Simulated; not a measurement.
**Formation energy and levels of the substitutional impurity Zr_Sr in SrO (Fm-3m)**

Aim: at which Fermi levels does Zr_Sr in SrO (Fm-3m) change its charge? The model is a cell of 54 host atoms with 1 Sr taken out and 1 Zr put in.

Method: place-levels on r2SCAN runs: charge-transition levels and formation energies with image-charge correction and potential alignment at the atomic sites; PAW set soft_1.

In doubt: warnings of the run leave room for a lower electronic state (in some of the runs), so energies may not be the lowest and differences between runs may mislead.

### 1. Starting point

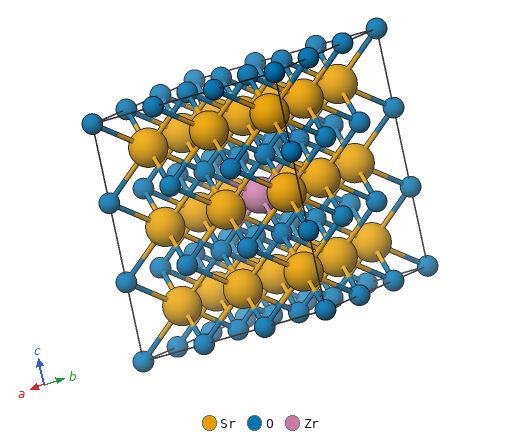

The cell as given, slightly off an axis (strontium orange, oxygen blue, zirconium pink). Bonds to atoms that aren't drawn are left out. Some periodic images of atoms are drawn too.

The cell holds 54 atoms: 26 Sr, 27 O and 1 Zr. Its edges and angles: a = 10.947 Å, b = 10.947 Å, c = 10.947 Å, α = 60.0°, β = 60.0°, γ = 60.0°. It derives from SrO (space group Fm-3m). Nearest the centre at fractional (0.500, 0.500, 0.500): Zr27 at 0.00 Å, O30 at 2.58 Å, O36 at 2.58 Å, O52 at 2.58 Å, O48 at 2.58 Å, O46 at 2.58 Å, O34 at 2.58 Å, Sr11 at 3.65 Å.

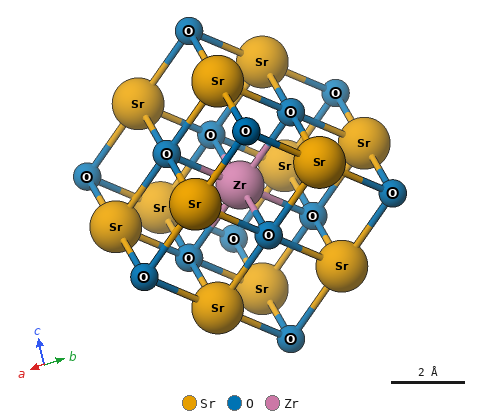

The atoms within 5 Å of the centre.

Known beforehand: the electronic dielectric constant, 3.86, and the static one, 21.43, computed on the host (DFPT, PBEsol, on the r2SCAN cell), and a cell off the functional's own equilibrium shifts the ionic part.

The cell's shortest repeat is 10.9 Å.

### 2. Charge states

A transition level is the Fermi level at which two charge states cost the same, so each charge needs its own total energy, at its own relaxed structure.

Random displacements of about 0.05 Å break the site symmetry at the start, so that the relaxation can reach a distorted minimum if there is one. Forces are taken at one point at (¼, ¼, ¼). The cell holds 1 electron more than the neutral one, with a uniform background that keeps it neutral on the whole. The electron count is odd, so at least one spin is unpaired; this run locks the moment at 1 μB.

The sampling was tested on the host first: at the k-points planned (1x1x1 shifted 0.25 0.25 0.25) its energy lies 0.003 eV an atom from the dense-mesh value, under the bound of 0.02 eV set for this test; that bounds the host's error, not the defect's.

One of the inputs; charge, spin and start change from state to state.

Input file qm1_M1.relax_smeared/input.yaml:

```yaml
crystal:
  lattice:
    - [0.0, 7.74040792, 7.74040792]
    - [7.74040792, 0.0, 7.74040792]
    - [7.74040792, 7.74040792, 0.0]
  atoms:
    - { symbol: Sr, position: [0.16666667, 0.16666667, 0.16666667] }
    - { symbol: O, position: [0.0, 0.0, 0.0] }
[... 6 atom lines left out ...]
    - { symbol: Sr, position: [0.16666667, 0.5, 0.5] }
[... 1 atom line left out ...]
    - { symbol: Sr, position: [0.16666667, 0.5, 0.83333333] }
[... 3 atom lines left out ...]
    - { symbol: Sr, position: [0.16666667, 0.83333333, 0.5] }
[... 2 atom lines left out ...]
    - { symbol: O, position: [0.0, 0.66666667, 0.66666667] }
[... 2 atom lines left out ...]
    - { symbol: Sr, position: [0.5, 0.16666667, 0.5] }
[... 1 atom line left out ...]
    - { symbol: Sr, position: [0.5, 0.16666667, 0.83333333] }
[... 1 atom line left out ...]
    - { symbol: Sr, position: [0.5, 0.5, 0.16666667] }
[... 1 atom line left out ...]
    - { symbol: Zr, position: [0.5, 0.5, 0.5] }
[... 1 atom line left out ...]
    - { symbol: Sr, position: [0.5, 0.5, 0.83333333] }
    - { symbol: O, position: [0.33333333, 0.33333333, 0.66666667] }
    - { symbol: Sr, position: [0.5, 0.83333333, 0.16666667] }
[... 1 atom line left out ...]
    - { symbol: Sr, position: [0.5, 0.83333333, 0.5] }
    - { symbol: O, position: [0.33333333, 0.66666667, 0.33333333] }
[... 1 atom line left out ...]
    - { symbol: O, position: [0.33333333, 0.66666667, 0.66666667] }
[... 2 atom lines left out ...]
    - { symbol: Sr, position: [0.83333333, 0.16666667, 0.5] }
[... 3 atom lines left out ...]
    - { symbol: Sr, position: [0.83333333, 0.5, 0.16666667] }
[... 1 atom line left out ...]
    - { symbol: Sr, position: [0.83333333, 0.5, 0.5] }
    - { symbol: O, position: [0.66666667, 0.33333333, 0.33333333] }
[... 1 atom line left out ...]
    - { symbol: O, position: [0.66666667, 0.33333333, 0.66666667] }
[... 3 atom lines left out ...]
    - { symbol: O, position: [0.66666667, 0.66666667, 0.33333333] }
[... 1 atom line left out ...]
    - { symbol: O, position: [0.66666667, 0.66666667, 0.66666667] }
  host:
    repeats: [3, 3, 3]
    atoms:
      - { symbol: Sr, position: [0.5, 0.5, 0.5] }
      - { symbol: O, position: [0.0, 0.0, 0.0] }
total_charge: -1
basis:
  ecutwfc: 500
  xc_grid: 2
hamiltonian:
  xc: r2scan
  pseudopotentials: { kind: paw, paw: { folder: soft_1 } }
kpoints:
  mp_grid: { grid: [1, 1, 1], shift: [0.25, 0.25, 0.25] }
magnetization:
  spin_polarized: true
  initial_magnetization: 1
  spin_locking: { lock_magnetization: hard }
scf:
  occupations: { method: fermi_dirac, width: 0.01 }
  max_iter: 80
output:
  forces: true
  charged_corrections:
    epsilon: 3.86
    static_epsilon: 21.43
    defect_position: [0.5, 0.5, 0.5]
relax:
  f_tol: 0.02
  max_steps: 80
  random_displacement: { amplitude: 0.05, seed: 1736 }
checkpoint:
  write: "../qm1_M1.relax_smeared.run"
  compress: false
  write_wavefunctions: true
  write_every: 100000
```

The run is started by

```bash
$ dft run input.yaml --threads 4 --pin off --max-ram 15073MiB --backend cpu --events-out ev --progress --plain --runs-dir out
```

The relaxed structure is kept and the sampling changed to a 2×2×2 shifted mesh.

The run of this state that the levels use, under r2SCAN:

Input file qm1_M1.point/input.yaml:

```yaml
crystal:
  checkpoint: "../qm1_M1.relax_smeared.run"
  host: checkpoint
total_charge: -1
basis:
  ecutwfc: 500
  xc_grid: 2
hamiltonian:
  xc: r2scan
  pseudopotentials: { kind: paw, paw: { folder: soft_1 } }
kpoints:
  mp_grid: { grid: [2, 2, 2], shift: [0.5, 0.5, 0.5] }
magnetization:
  spin_polarized: true
  initial_magnetization: 1
  spin_locking: { lock_magnetization: hard }
scf:
  occupations: { method: fermi_dirac, width: 0.01 }
  max_iter: 80
output:
  forces: true
  eigenvalues: true
  charged_corrections:
    epsilon: 3.86
    static_epsilon: 21.43
    defect_position: [0.5, 0.5, 0.5]
  eigenstates: { localisation: true }
  populations: true
  efg: {}
checkpoint:
  read: "../qm1_M1.relax_smeared.run"
  write: "../qm1_M1.point.run"
  compress: false
  write_wavefunctions: false
  write_every: 100000
```

Relaxations under r2SCAN at one point at (¼, ¼, ¼); times on 4 threads of Intel Xeon Platinum 8375C at 2.90GHz (Ice Lake), shared host:

```tsv
charge	moment (μB)	occupations	outcome	steps	largest displacement against the far atoms (Å)	time
−1	1	fixed	not converged	7	-	12 min
−1	1	fermi-dirac	converged	13	0.31	24 min
0	0	fixed	converged	7	0.38	2.6 min
+1	1	fixed	converged	13	0.39	10 min
+2	0	fixed	converged	6	0.39	2.2 min
0	2	fixed	converged	15	0.35	12 min
```

Single points under r2SCAN at a 2×2×2 shifted mesh; times on 4 threads of Intel Xeon Platinum 8375C at 2.90GHz (Ice Lake), shared host:

```tsv
charge	moment (μB)	occupations	outcome	time
−1	1	fermi-dirac	converged	17 min
0	0	fermi-dirac	converged	89 s
+1	1	fermi-dirac	converged	3.8 min
+2	0	fermi-dirac	converged	88 s
0	2	fermi-dirac	converged	4.6 min
```

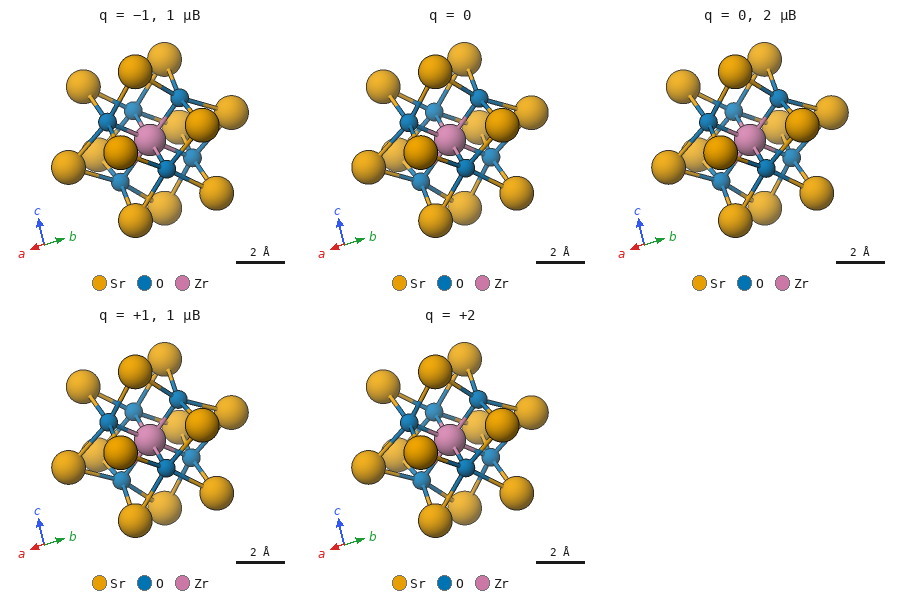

The structures near the centre after relaxation with r2SCAN, by charge.

Distances (Å) from Zr27 to the nearest atoms after relaxation with r2SCAN:

```tsv
charge	moment (μB)	1.	2.	3.	4.	5.	6.
−1	1	O 2.27	O 2.27	O 2.27	O 2.27	O 2.29	O 2.29
0	0	O 2.20	O 2.20	O 2.21	O 2.21	O 2.25	O 2.25
0	2	O 2.23	O 2.23	O 2.23	O 2.23	O 2.23	O 2.23
+1	1	O 2.19	O 2.19	O 2.21	O 2.21	O 2.22	O 2.22
+2	0	O 2.19	O 2.19	O 2.19	O 2.19	O 2.19	O 2.19
```

### 3. Levels against the band edges, r2SCAN

A charged cell interacts with its images and the background, and its potential has another zero than the host's. place-levels removes the first by a point-charge model, screened by the static dielectric constant since the ions have relaxed around the charge, and the second by comparing potentials at atoms far from the defect.

The host is a run of the defect-free crystal in the same cutoffs, grids and k-points, so that basis and sampling errors cancel in part in the differences. Its band edges come from a run of the primitive cell that searches the zone for them. Chemical potentials are energies per atom of Sr (fcc) and Zr (hcp), run with the same functional and cutoff.

Input file levels.point.yaml:

```yaml
host:
  run: host.point.run
  levels_from: { run: edges.point.run }
states: [qm1_M1.point.run, q0.point.run, qp1_M1.point.run, qp2.point.run, q0_M2.point.run]
geometry_from:
  qm1_M1.point.run: qm1_M1.relax_smeared.run
  q0.point.run: q0.relax.run
  qp1_M1.point.run: qp1_M1.relax.run
  qp2.point.run: qp2.relax.run
  q0_M2.point.run: q0_M2.relax.run
chemical_potentials:
  Sr:
    energy: -3555.131429
    dataset: "<sha256 of the dataset>"
  Zr:
    energy: -4195.051571
    dataset: "<sha256 of the dataset>"
epsilon: 3.86
static_epsilon: 21.43
vertical:
  - { from: qm1_M1.point.run, to: qm1_M1.point_neutral.run }
  - { from: qp1_M1.point.run, to: qp1_M1.point_neutral.run }
  - { from: qp2.point.run, to: qp2.point_neutral.run }
```

The run is started by

```bash
$ dft place-levels levels.point.yaml -- --threads 4 --pin off --max-ram 15073MiB
```

Numbers of over 12 decimals in the logs are rounded to 6 here.

Log:

```text
[... repeated set-up lines and file paths are left out, and long positions are rounded to six places ...]
(+2/+1) 3.715 eV above the valence edge, 0.084 eV under the conduction edge
(+1/0) 3.865 eV above the valence edge (+3.877 eV without the band-filling correction), in the conduction band; not on the lower envelope
(0/-1) 3.816 eV above the valence edge (+4.297 eV without the band-filling correction), in the conduction band; not on the lower envelope
(+1/-1) 3.840 eV above the valence edge (+4.087 eV without the band-filling correction), in the conduction band: charges between them are lowest nowhere
formation energy of charge +2: -5.751 eV with the Fermi level at the valence edge
formation energy of charge +1: -2.036 eV with the Fermi level at the valence edge
formation energy of charge 0: +1.828 eV with the Fermi level at the valence edge
formation energy of charge -1: +5.644 eV with the Fermi level at the valence edge
vertical -1 to 0: no energy, since no alignment is typed
  the change from vertical[0].from (qm1_M1.point.run) to vertical[0].to (qm1_M1.point_neutral.run): by its spins about the atoms it stands at 0.500 0.500 0.500, with an rms radius of about 2.9 Å (1.6 1.7 1.6 Å across the planes of the cell's vectors); [...]
vertical +1 to 0: no energy, since no alignment is typed
  the change from vertical[1].from (qp1_M1.point.run) to vertical[1].to (qp1_M1.point_neutral.run): by its potential at epsilon 3.86 it is spread over the cell along a vector, with an rms radius of about 7.5 Å (4.3 4.3 4.3 Å across the planes of the cell's [...]
vertical +2 to 0: no energy, since no alignment is typed
[...]
of states[2] (qp1_M1.point.run): how wide its charge is, is not read beside other atoms or cores, and a band state would take no correction. [...]
  of states[1] (q0.point.run): a band-filling correction moves a carrier to the host's band edge, which changes its energy by -0.012 eV; [...]
  of states[0] (qm1_M1.point.run): it parts from the run at its places by a charge that spreads by about 1.7 Å along one vector (1.5 Å or more is wide), by the spins about the atoms, where the cell does not tell a trapped carrier from a band state. [...]
  of states[4] (q0_M2.point.run): its alignment with the host at atomic sites is doubtful: the cell is too small to show whether the defect's potential has decayed: take a larger one; [...]
  vertical[0].from (qm1_M1.point.run): levels filled in part (TS 0.002 eV): its energy is of no whole electron's
  of vertical[0].from (qm1_M1.point.run): its moments are held at its close (magnetization.spin_locking), by a field of 0.074 eV a Bohr magneton, and its energy and levels are of the state that this holds: a run that lets them go can end lower; [...]
  vertical[0].to (qm1_M1.point_neutral.run): levels filled in part (TS 0.007 eV): its energy is of no whole electron's
  vertical[1].from (qp1_M1.point.run): levels filled in part (TS 0.002 eV): its energy is of no whole electron's
  of vertical[1].from (qp1_M1.point.run): its moments are held at its close (magnetization.spin_locking), by a field of 0.068 eV a Bohr magneton, and its energy and levels are of the state that this holds: a run that lets them go can end lower; [...]
  vertical[1].to (qp1_M1.point_neutral.run): levels filled in part (TS 0.005 eV): its energy is of no whole electron's
  of vertical[2].from (qp2.point.run): it parts from the run at its places by a charge that spreads by about 4.3 Å along one vector (1.5 Å or more is wide), by its potential at epsilon 3.86, taken for that of held ions (one typed too small widens it), where [...]
  vertical[2].to (qp2.point_neutral.run): levels filled in part (TS 0.007 eV): its energy is of no whole electron's
```

It took 0.88 s on 4 threads of Intel Xeon Platinum 8375C at 2.90GHz (Ice Lake), shared host.

Levels between the charges placed, in eV above the valence top:

```tsv
	gap (eV)	(+2/+1)	(+1/0)	(0/−1)
r2SCAN	3.80	3.71	3.86	3.82
```

Corrections by state:

```tsv
charge	moment (μB)	image terms and alignment (eV)	band filling (eV)	ε used	over the lowest of its charge, as the program ranks them, band filling apart (eV)
+2	0.0	0.518	-	21.43	0.000
+1	1.0	0.178	-	21.43	0.000
0	0.0	0.000	-0.012	-	0.000
−1	1.0	0.017	-0.493	21.43	0.000
0	2.0	0.000	-	-	0.267
```

The charged structures listed were also run neutral, and place-levels reads from each pair, by the potential or the spins, how wide the charge is by which they differ; that can be the carrier of either run.

```tsv
charge	rms radius (Å)	spread where it is widest against the cell (Å)	wide from (Å)	reading
+2	7.5	4.32	1.55	wide
+1	7.5	4.32	1.55	wide
−1	2.9	1.66	1.55	wide
```

The neutral runs of these pairs need not share the spin of the lowest neutral state, and very wide values only mean spread over the cell.

From the program's caveats on the states, each cut to its opening words:

- charge +2: it parts from the run at its places by a charge that spreads by about 4.3 Å along one vector (1.5 Å or more is wide), by its potential at epsilon 3.86, taken [...]
- charge +2, +1 (1 μB), 0, −1 (1 μB), 0 (2 μB): its alignment with the host at atomic sites is doubtful: the cell is too small to show whether the defect's potential has decayed: take a larger one
- charge +1 (1 μB): how wide its charge is, is not read beside other atoms or cores, and a band state would take no correction
- charge +1 (1 μB): its moments are held at its close (magnetization.spin_locking), by a field of 0.068 eV a Bohr magneton, and its energy and levels are of the state that this [...]
- charge +1 (1 μB), −1 (1 μB), 0 (2 μB): flagged: stability check not made
- charge 0: a band-filling correction moves a carrier to the host's band edge, which changes its energy by -0.012 eV
- charge −1 (1 μB): it parts from the run at its places by a charge that spreads by about 1.7 Å along one vector (1.5 Å or more is wide), by the spins about the atoms, where the [...]
- charge −1 (1 μB): a band-filling correction moves a carrier to the host's band edge, which changes its energy by -0.493 eV
- charge −1 (1 μB): its moments are held at its close (magnetization.spin_locking), by a field of 0.074 eV a Bohr magneton, and its energy and levels are of the state that this [...]
- charge 0 (2 μB): its moments are held at its close (magnetization.spin_locking), by a field of 0.219 eV a Bohr magneton, and its energy and levels are of the state that this [...]

Chemical potentials of the elements' reference phases, run alike. Formation energies (elemental references), with the Fermi level at the valence top and at the conduction bottom (gap 3.80 eV):

```tsv
charge	at valence top (eV)	at conduction bottom (eV)	correction included (eV)
+2	-5.75	1.85	0.52
+1	-2.04	1.76	0.18
0	1.83	1.83	-0.01
−1	5.64	1.85	-0.48
```

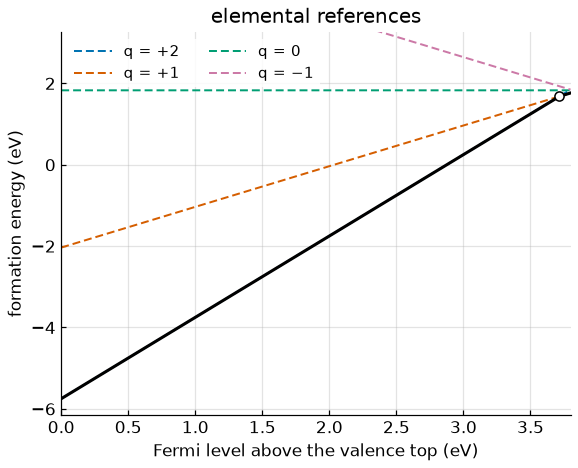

Formation energy against Fermi level; the thick line follows the lowest charge state and circles mark the transition levels.

The charge transition levels (eV, zero at the valence-band top of the host):

```tsv
	conduction bottom	valence top
Zr_Sr	3.80	0.00
```

```tsv
	level	energy (eV)
Zr_Sr	(+2/+1)	3.71
Zr_Sr	(+1/−1)	3.84
```

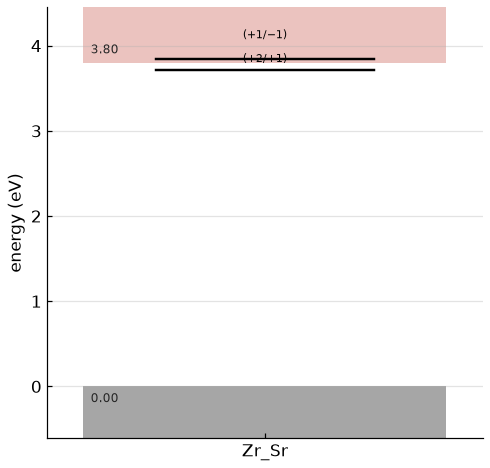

Charge transition levels. Shaded: valence and conduction bands.

### 4. Summary of results

```
gap of the host                                                             : 3.80 eV (r2SCAN)
level (plus 2/plus 1)                                                       : 3.71 eV above the valence top
level (plus 1/0)                                                            : 3.86 eV above the valence top, past the conduction bottom, not a change between lowest states (3.88 eV above the valence top without the band-filling term)
level (0/minus 1)                                                           : 3.82 eV above the valence top, past the conduction bottom, not a change between lowest states (4.30 eV above the valence top without the band-filling term)
lowest of the charges placed, just above the valence top (0.02 eV)          : +2
lowest of the charges placed, just below the conduction bottom (0.02 eV)    : +1
lowest formation energy at mid-gap of the charges run, elemental references : -1.95 eV
```

Of the charges placed (−1, 0, +1 and +2), the lowest changes at 3.71 eV (+2/+1) above the valence top, in a gap of 3.80 eV. (+2/+1) lies nearer to a band edge than the share of the finite-size correction in it (0.34 eV), and that correction holds for a localised charge alone. (+2/+1) lies 0.08 eV from a band edge, less than the doubt on such levels. Charges above +2 were not placed, so these runs say nothing of levels that involve them. States placed: +2 at 0 μB; +1 at 1 μB; 0 at 0 μB and 2 μB; −1 at 1 μB. Other spin states or structures, where not listed, weren't placed. The program finds carriers beyond a band edge of the host and adds a band-filling term at charge −1 (-0.49 eV) and 0 (-0.01 eV); steps to such a charge show no bound level, and a defect level inside a band would be read the same way. Zr is taken at its element; compounds, which aren't counted here, bound the chemical potentials and would shift these formation energies. The program doubts the alignment of potentials for at least one state, a sign that the cell is small. Keep in mind: r2SCAN makes the gap too small and tends to spread out bound carriers; where a gas molecule sets a chemical potential or the host's formation energy, its binding is uncorrected; force components of up to 0.17 eV/Å remain in a run at the final settings.

[Logs are printed without paths, hosts, clocks, repeated set-up lines and the standing remarks that a program may print on its own settings, such as how far it seeks lower states.]

[Hosts, paths, dates, database ids (printed as entryN), source tags and the programs' standing remarks are cut or masked in the printed files.]

[Where a table of states has a column of steps, it counts the stored structures, which are thinned; the runs took as many ionic steps or more.]

[A defect's name tells the site on which it was built; relaxed atoms can leave that site.]

[For some hosts the program warned that the k-mesh of the response run may be too coarse for force constants and the static dielectric constant; such warnings are not shown here.]
